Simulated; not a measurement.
# MoS₂: a changed input and its effect

System: MoS₂ (3 atoms in the cell).
Method of run A: DFT, r2SCAN, PAW with the program's default frozen-core files, scalar-relativistic; levels at fixed fractional wave vectors of a strained or displaced cell, no spin polarisation.

The structure derives from an entry of the Crystallography Open Database. Text and figures count atoms from 1; the logs count them from 0 in places.

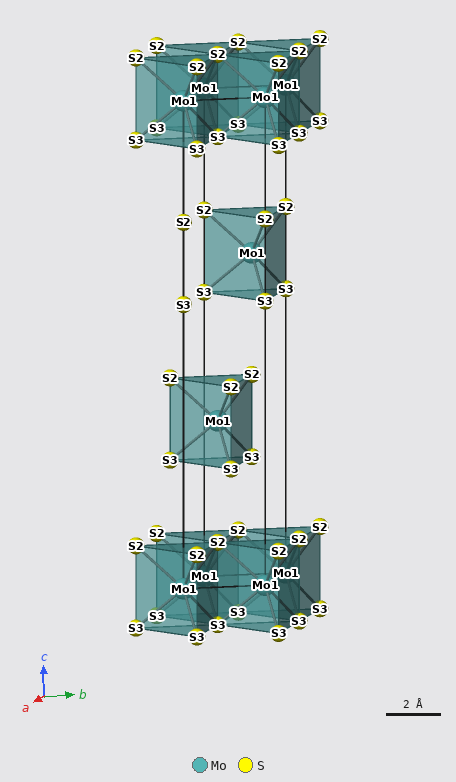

**Figure 1.** The structure as given in the input (polyhedral view of the cell 3 times as large as that of the calculation, set on its symmetry axes, seen slightly off an axis; polyhedra are completed across the faces of the cell; atoms are numbered from 1 in the order of the input).

### The input, run A
```yaml
crystal:
  lattice:
    - [1.58494090724, 0.91506605944, 6.14292369797]
    - [-1.58494090724, 0.91506605944, 6.14292369797]
    - [0.0, -1.83013211889, 6.14292369797]
  atoms:
    - { symbol: Mo, position: [9.3693348e-05, 9.3693348e-05, 9.3693348e-05] }
    - { symbol: S, position: [0.249208626121, 0.249208626121, 0.249208626121] }
    - { symbol: S, position: [0.417697680531, 0.417697680531, 0.417697680531] }
kpoints:
  mp_grid: { grid: [8, 8, 8] }
scf:
  occupations: { method: fixed }
  convergence: { dr2_threshold: 1.0e-10 }
hamiltonian:
  xc: r2scan
  pseudopotentials: { kind: paw }
output:
  forces: true
  stress: true
  eigenstates:
    kpoints:
      - [0.0, 0.0, 0.0]
      - [-0.166666667, 0.5, 0.166666667]
      - [-0.166666667, 0.166666667, 0.5]
      - [0.5, -0.166666667, 0.166666667]
      - [-3.0e-09, -0.177147546, 0.177147542]
      - [-0.177147546, -3.0e-09, 0.177147542]
      - [-0.177147546, 0.177147542, -3.0e-09]
      - [0.5, 0.5, 0.5]
      - [0.0, 0.0, 0.5]
      - [0.0, 0.5, 0.0]
      - [0.5, 0.0, 0.0]
      - [0.5, 0.0, 0.5]
      - [0.5, 0.5, 0.0]
      - [0.0, 0.5, 0.5]
  eigenvalues: true
```

Launched with:
```bash
dft run input.yaml --threads 1 --pin off --max-ram 3072MiB --backend cpu --events-out ev --progress --plain --runs-dir out
```

Hardware: 1 thread of Intel Xeon (Granite Rapids), 96 GiB of memory available, shared host.

### Output, shortened to warnings, some set-up lines, iterations and results (run A)
```
Basis set: ecut = 500 eV, 1355 PW (Γ), FFT grids on a1−a3, a2−a3, a3, exchange–correlation on 96×96×192 points (64 copies of the dense FFT grid, shifted against one another)
Symmetry: 6 space group operations
k-points: 65 of 512 (time reversal used)
Initial density: superposition of atomic densities (neutral atoms: chi_scale 0, normalization atom), corrected by the library's trained network
[...]
SCF iter   1: F=—  HF=-6782.096896 eV  |F-HF|=—  |Δ(HF+E_count)|=         —  Δρ=1.04e-2  dr2=7.79e-2  dr2_τ=5.13e-2  ethr=1.77e-3  ⟨swp⟩=5.0  Hψ=5172  notcnv=0  defer=100
SCF iter   2: F=—  HF=-6782.180240 eV  |F-HF|=—  |Δ(HF+E_count)|=   8.33e-2  Δρ=1.37e-2  dr2=2.94e-1  dr2_τ=1.86e-2  ethr=3.00e-4  ⟨swp⟩=3.5  Hψ=2597  notcnv=0  defer=129  …
SCF iter   3: F=—  HF=-6782.137712 eV  |F-HF|=—  |Δ(HF+E_count)|=   4.25e-2  Δρ=5.87e-3  dr2=1.15e-2  dr2_τ=4.50e-4  ethr=3.00e-4  ⟨swp⟩=2.4  Hψ=1723  notcnv=0  defer=127
SCF iter   4: F=—  HF=-6782.140991 eV  |F-HF|=—  |Δ(HF+E_count)|=   3.28e-3  Δρ=1.27e-3  dr2=3.26e-4  dr2_τ=6.07e-5  ethr=4.42e-5  ⟨swp⟩=2.5  Hψ=2078  notcnv=0  defer=130
SCF iter   5: F=—  HF=-6782.141297 eV  |F-HF|=—  |Δ(HF+E_count)|=   3.05e-4  Δρ=2.25e-4  dr2=2.74e-5  dr2_τ=3.79e-6  ethr=1.25e-6  ⟨swp⟩=2.2  Hψ=1862  notcnv=0  defer=130
SCF iter   6: F=—  HF=-6782.141306 eV  |F-HF|=—  |Δ(HF+E_count)|=   9.19e-6  Δρ=1.37e-4  dr2=1.84e-5  dr2_τ=9.66e-7  ethr=1.05e-7  ⟨swp⟩=2.1  Hψ=1642  notcnv=0  defer=79
SCF iter   7: F=—  HF=-6782.141307 eV  |F-HF|=—  |Δ(HF+E_count)|=   9.12e-7  Δρ=7.40e-5  dr2=1.35e-6  dr2_τ=1.15e-7  ethr=7.07e-8  ⟨swp⟩=2.5  Hψ=1424  notcnv=0  defer=20
SCF iter   8: F=—  HF=-6782.141308 eV  |F-HF|=—  |Δ(HF+E_count)|=   1.51e-6  Δρ=1.80e-5  dr2=6.52e-8  dr2_τ=8.28e-9  ethr=5.21e-9  ⟨swp⟩=2.0  Hψ=1732  notcnv=0  defer=8
SCF iter   9: F=—  HF=-6782.141308 eV  |F-HF|=—  |Δ(HF+E_count)|=   1.46e-7  Δρ=3.02e-6  dr2=3.12e-9  dr2_τ=4.25e-10  ethr=2.51e-10  ⟨swp⟩=2.0  Hψ=1885  notcnv=0  defer=8
SCF iter  10: F=—  HF=-6782.141308 eV  |F-HF|=—  |Δ(HF+E_count)|=   4.74e-9  Δρ=6.87e-7  dr2=4.74e-10  dr2_τ=2.09e-11  ethr=1.20e-11  ⟨swp⟩=2.0  Hψ=1710  notcnv=0  defer=8
SCF iter  11: F=—  HF=-6782.141308 eV  |F-HF|=—  |Δ(HF+E_count)|=  2.26e-10  Δρ=4.05e-7  dr2=2.16e-10  dr2_τ=9.76e-12  ethr=1.00e-12  ⟨swp⟩=7.1  Hψ=5699  notcnv=0
SCF iter  12: F=-6782.141308 eV  HF=-6782.141308 eV  |F-HF|=1.00e-11  |Δ(HF+E_count)|=  9.09e-12  Δρ=1.55e-7  dr2=2.28e-11  dr2_τ=2.75e-13  ethr=1.00e-12  ⟨swp⟩=4.2  Hψ=3552  …
SCF 1 converged in 12 iterations: F = -6782.141308 eV  dr2 = 2.28e-11
NSCF: frozen V_eff on 14 k-points
SCF converged after 12 iterations
Free energy (F): -6782.141308 eV
Harris-Foulkes:  -6782.141308 eV  (|F-HF|=1.00e-11)
Internal energy: -6782.141308 eV  (E = F + TS)
E sigma→0 (E₀):  -6782.141308 eV
Fermi energy:    10.900498 eV
--- Per-component energies (eV) ---
  E_band       = -174.920078
  E_kinetic    = 655.339643
  E_local      = -1962.377910  (includes V_loc(G=0)·N_el)
  E_nonlocal   = 198.520846
  E_hartree    = 754.188858
  E_xc         = -362.872930
  E_vxc        = -446.320813  (∫ρ·V_xc dr)
  E_paw        = -4435.869391  (= ΣΔE_a)
  E_vpaw       = -154.189094  (= ΣTr[D̂ρ^β])
  E_aug_tail   = 0.000008  (compensation charges beyond the density's cutoff)
  E_vtau       = 25.729712  (kinetic-family band-sum trace: ∫τ·v_τ [+ j·A + Jᵃ·Aᵃ] dr)
  E_ewald      = -1628.629695
  E_core_change = -0.440737  (= ΣΔE_core)
  E_smearing   = -0.000000  (= −TS)
  E_closure    = 0.000000  (closes the sum)
  Σ components = -6782.141308   (vs F -6782.141308, Δ=0.00e0)
--- Forces (eV/Å), atoms counted from 1 ---
  atom   1  Mo     0.00000000     0.00000000    -0.00005174
  atom   2  S     -0.00000000    -0.00000000     0.00033711
  atom   3  S     -0.00000000     0.00000000    -0.00028132
  max |Σ_I F_I| component: 4.05e-6 eV/Å
--- Stress (GPa, compression-positive) ---
        1.997977       0.000000       0.000000
        0.000000       1.997977       0.000000
       -0.000000       0.000000       1.995507
  P = ⅓ Tr σ = 1.9972 GPa (19.972 kbar)
```

The input of run B differs as follows (lines with − go, lines with + come):
```diff
-    - [1.58494090724, 0.91506605944, 6.14292369797]
-    - [-1.58494090724, 0.91506605944, 6.14292369797]
-    - [0.0, -1.83013211889, 6.14292369797]
+    - [1.59256903216, 0.91947015942, 6.49691940293]
+    - [-1.59256903216, 0.91947015942, 6.49691940293]
+    - [0.0, -1.83894031884, 6.49691940293]
-    - { symbol: Mo, position: [9.3693348e-05, 9.3693348e-05, 9.3693348e-05] }
-    - { symbol: S, position: [0.249208626121, 0.249208626121, 0.249208626121] }
-    - { symbol: S, position: [0.417697680531, 0.417697680531, 0.417697680531] }
+    - { symbol: Mo, position: [0.000105917966, 0.000105917966, 0.000105917966] }
+    - { symbol: S, position: [0.253807126887, 0.253807126887, 0.253807126887] }
+    - { symbol: S, position: [0.413086955147, 0.413086955147, 0.413086955147] }
```

Predict how the results change.

With the same functional and potentials, run B lies 6.3 meV per atom lower. The gap on the mesh goes from 1.11 to 1.33 eV. The pressure goes from 2.00 to 0.01 GPa. The volume per atom goes from 17.82 to 19.03 Å³. The SCF takes 13 iterations against 12. The plane waves at Γ go from 1355 to 1427.

### Output, shortened to warnings, some set-up lines, iterations and results (run B)
```
Basis set: ecut = 500 eV, 1427 PW (Γ), FFT grids on a1−a3, a2−a3, a3, exchange–correlation on 96×96×200 points (64 copies of the dense FFT grid, shifted against one another)
Symmetry: 6 space group operations
k-points: 65 of 512 (time reversal used)
Initial density: superposition of atomic densities (neutral atoms: chi_scale 0, normalization atom), corrected by the library's trained network
[...]
SCF iter   1: F=—  HF=-6782.114322 eV  |F-HF|=—  |Δ(HF+E_count)|=         —  Δρ=9.55e-3  dr2=5.82e-2  dr2_τ=5.03e-2  ethr=1.77e-3  ⟨swp⟩=5.0  Hψ=5157  notcnv=0  defer=109
SCF iter   2: F=—  HF=-6782.186107 eV  |F-HF|=—  |Δ(HF+E_count)|=   7.18e-2  Δρ=1.13e-2  dr2=2.05e-1  dr2_τ=1.33e-2  ethr=2.24e-4  ⟨swp⟩=3.0  Hψ=2555  notcnv=0  defer=128  …
SCF iter   3: F=—  HF=-6782.156699 eV  |F-HF|=—  |Δ(HF+E_count)|=   2.94e-2  Δρ=5.72e-3  dr2=1.20e-2  dr2_τ=4.64e-4  ethr=2.24e-4  ⟨swp⟩=2.3  Hψ=1718  notcnv=0  defer=129
SCF iter   4: F=—  HF=-6782.159851 eV  |F-HF|=—  |Δ(HF+E_count)|=   3.15e-3  Δρ=1.18e-3  dr2=3.47e-4  dr2_τ=5.69e-5  ethr=4.61e-5  ⟨swp⟩=2.4  Hψ=2074  notcnv=0  defer=128
SCF iter   5: F=—  HF=-6782.160164 eV  |F-HF|=—  |Δ(HF+E_count)|=   3.14e-4  Δρ=3.37e-4  dr2=1.20e-4  dr2_τ=8.24e-6  ethr=1.34e-6  ⟨swp⟩=2.1  Hψ=1849  notcnv=0  defer=130
SCF iter   6: F=—  HF=-6782.160161 eV  |F-HF|=—  |Δ(HF+E_count)|=   3.45e-6  Δρ=1.76e-4  dr2=1.55e-5  dr2_τ=1.34e-6  ethr=4.61e-7  ⟨swp⟩=2.0  Hψ=1481  notcnv=0  defer=73
SCF iter   7: F=—  HF=-6782.160164 eV  |F-HF|=—  |Δ(HF+E_count)|=   2.89e-6  Δρ=8.56e-5  dr2=1.55e-6  dr2_τ=1.39e-7  ethr=5.97e-8  ⟨swp⟩=2.4  Hψ=1601  notcnv=0  defer=21
SCF iter   8: F=—  HF=-6782.160167 eV  |F-HF|=—  |Δ(HF+E_count)|=   3.36e-6  Δρ=1.40e-5  dr2=4.61e-8  dr2_τ=6.00e-9  ethr=5.95e-9  ⟨swp⟩=2.1  Hψ=1890  notcnv=0  defer=5
SCF iter   9: F=—  HF=-6782.160167 eV  |F-HF|=—  |Δ(HF+E_count)|=   1.00e-7  Δρ=3.80e-6  dr2=6.23e-9  dr2_τ=5.59e-10  ethr=1.77e-10  ⟨swp⟩=2.0  Hψ=1874  notcnv=0  defer=5
SCF iter  10: F=—  HF=-6782.160167 eV  |F-HF|=—  |Δ(HF+E_count)|=   6.83e-9  Δρ=1.19e-6  dr2=1.54e-9  dr2_τ=7.50e-11  ethr=2.40e-11  ⟨swp⟩=2.0  Hψ=1690  notcnv=0  defer=5
SCF iter  11: F=—  HF=-6782.160167 eV  |F-HF|=—  |Δ(HF+E_count)|=  6.78e-10  Δρ=7.69e-7  dr2=9.56e-10  dr2_τ=3.93e-11  ethr=5.93e-12  ⟨swp⟩=2.0  Hψ=1690  notcnv=0  defer=5
SCF iter  12: F=—  HF=-6782.160167 eV  |F-HF|=—  |Δ(HF+E_count)|=  8.55e-11  Δρ=3.28e-7  dr2=1.43e-10  dr2_τ=1.28e-12  ethr=3.68e-12  ⟨swp⟩=1.0  Hψ=1105  notcnv=0  defer=5
SCF iter  13: F=-6782.160167 eV  HF=-6782.160167 eV  |F-HF|=5.46e-12  |Δ(HF+E_count)|=  1.82e-12  Δρ=8.94e-8  dr2=9.75e-12  dr2_τ=9.84e-14  ethr=1.00e-12  ⟨swp⟩=6.1  Hψ=5082  …
SCF 1 converged in 13 iterations: F = -6782.160167 eV  dr2 = 9.75e-12
NSCF: frozen V_eff on 14 k-points
SCF converged after 13 iterations
Free energy (F): -6782.160167 eV
Harris-Foulkes:  -6782.160167 eV  (|F-HF|=5.46e-12)
Internal energy: -6782.160167 eV  (E = F + TS)
E sigma→0 (E₀):  -6782.160167 eV
Fermi energy:    9.666261 eV
--- Per-component energies (eV) ---
  E_band       = -201.409479
  E_kinetic    = 654.189597
  E_local      = -2213.448932  (includes V_loc(G=0)·N_el)
  E_nonlocal   = 198.408041
  E_hartree    = 866.736049
  E_xc         = -362.385766
  E_vxc        = -445.705975  (∫ρ·V_xc dr)
  E_paw        = -4435.804032  (= ΣΔE_a)
  E_vpaw       = -154.106832  (= ΣTr[D̂ρ^β])
  E_aug_tail   = 0.000009  (compensation charges beyond the density's cutoff)
  E_vtau       = 25.782661  (kinetic-family band-sum trace: ∫τ·v_τ [+ j·A + Jᵃ·Aᵃ] dr)
  E_ewald      = -1489.414397
  E_core_change = -0.440737  (= ΣΔE_core)
  E_smearing   = -0.000000  (= −TS)
  E_closure    = -0.000000  (closes the sum)
  Σ components = -6782.160167   (vs F -6782.160167, Δ=0.00e0)
--- Forces (eV/Å), atoms counted from 1 ---
  atom   1  Mo    -0.00000000     0.00000000    -0.00000319
  atom   2  S      0.00000000     0.00000000    -0.00025604
  atom   3  S     -0.00000000    -0.00000000     0.00025813
  max |Σ_I F_I| component: 1.10e-6 eV/Å
--- Stress (GPa, compression-positive) ---
        0.003887       0.000000      -0.000000
        0.000000       0.003887      -0.000000
       -0.000000      -0.000000       0.009344
  P = ⅓ Tr σ = 0.0057 GPa (0.057 kbar)
```

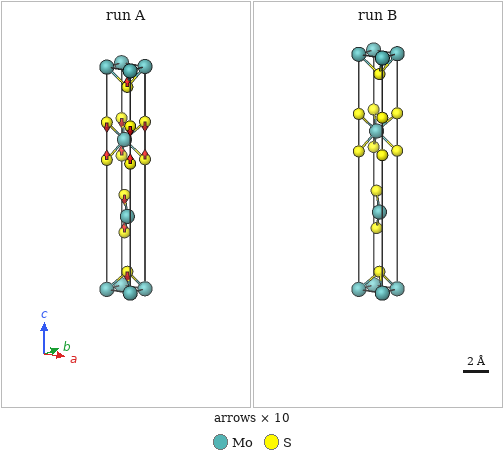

**Figure 2.** The two input geometries at one scale (ball-and-stick view of the cell 3 times as large as that of the calculation, set on its symmetry axes, seen slightly off an axis). The red arrows on the first give the shifts of the atoms relative to the cell, with their mean removed, magnified 10 times. The largest moves relative to the cell, 0.090 Å, are those of S atoms. Mo stays in place. (The mean shift of all atoms is removed.) Cell: a = b 3.170 → 3.185 Å (+0.5 %), c 18.429 → 19.491 Å (+5.8 %). Volume +6.8 %. Among the contacts that change: Mo–S 2.400 → 2.406 Å.

### The two runs side by side

```tsv
quantity	run A	run B
outcome	converged	converged
free energy per atom (eV)	−2260.7138	−2260.7201
gap on the mesh (eV)	1.11	1.33
pressure (GPa)	2.00	0.01
volume per atom (Å³)	17.82	19.03
largest force (eV/Å)	0.000	0.000
SCF iterations	12	13
irreducible k-points	65	65
plane waves at Γ	1355	1427
wall time (shared host)	9.8 s	11 s
```
